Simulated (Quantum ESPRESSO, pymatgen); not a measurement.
# Lattice constants of HgTe: measured and computed

HgTe (space group F4̄3m, No. 216), with a = 6.447 Å, as measured (Journal de Physique 48, 247 (1987)). The cell and the atoms were relaxed at zero pressure with three functionals in Quantum ESPRESSO.

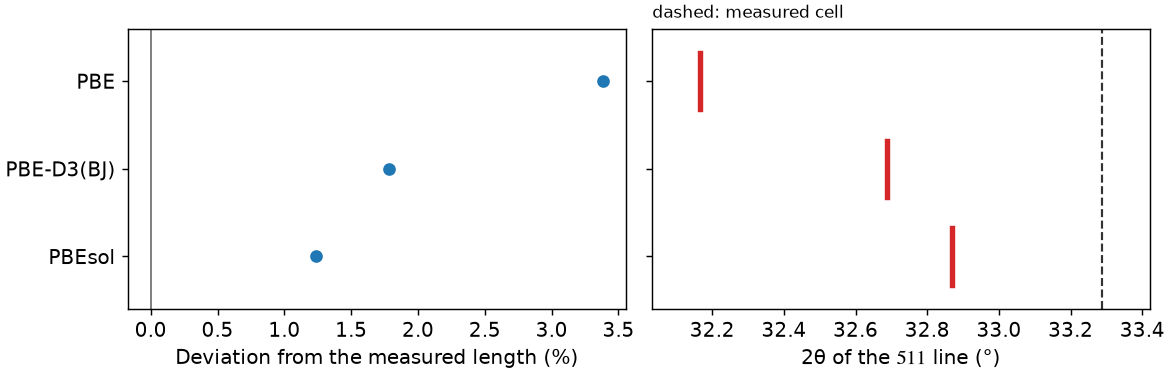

The volume deviates by +3.8 % with PBEsol, the smallest cell, to +10.5 % with PBE, the largest. The dispersion correction in PBE-D3(BJ) makes the cell's volume 4.6 % smaller than with PBE alone. In a powder pattern that matters: with Mo Kα radiation (0.7107 Å) the (511) line stands at 33.29° for the measured cell and between 32.17° and 32.87° for the computed ones, a smaller cell giving the larger angle. The computed cells leave out thermal expansion and zero-point motion, which usually make a real cell slightly larger; the temperature of the measurement isn't recorded.

| functional | a (Å) | volume (%) |
| --- | --- | --- |
| measured | 6.447 |  |
| PBEsol | 6.527 | +3.8 |
| PBE-D3(BJ) | 6.562 | +5.5 |
| PBE | 6.665 | +10.5 |

Wall times of the underlying runs (HgTe), on shared hosts:

| program | run | level | atoms | k-mesh | cutoff | hardware | wall time |
| --- | --- | --- | --- | --- | --- | --- | --- |
| pymatgen | X-ray powder pattern | – | – | – | – | 3 threads of Intel Xeon at 2.80GHz (Skylake/Cascade Lake) | 4.8 s |
| Quantum ESPRESSO's pw.x | cell relaxation | PBE | 2 | 9×9×9 | 544.2 eV | 3 MPI ranks of Intel Xeon at 2.80GHz (Skylake/Cascade Lake) | 3.4 min |
| Quantum ESPRESSO's pw.x | cell relaxation | PBE-D3(BJ) | 2 | 9×9×9 | 544.2 eV | 4 MPI ranks of Arm Neoverse V2 | 25 s |
| Quantum ESPRESSO's pw.x | cell relaxation | PBEsol | 2 | 9×9×9 | 544.2 eV | 4 MPI ranks of Arm Neoverse V2 | 23 s |

[This study's Quantum ESPRESSO runs used version 7.5.]
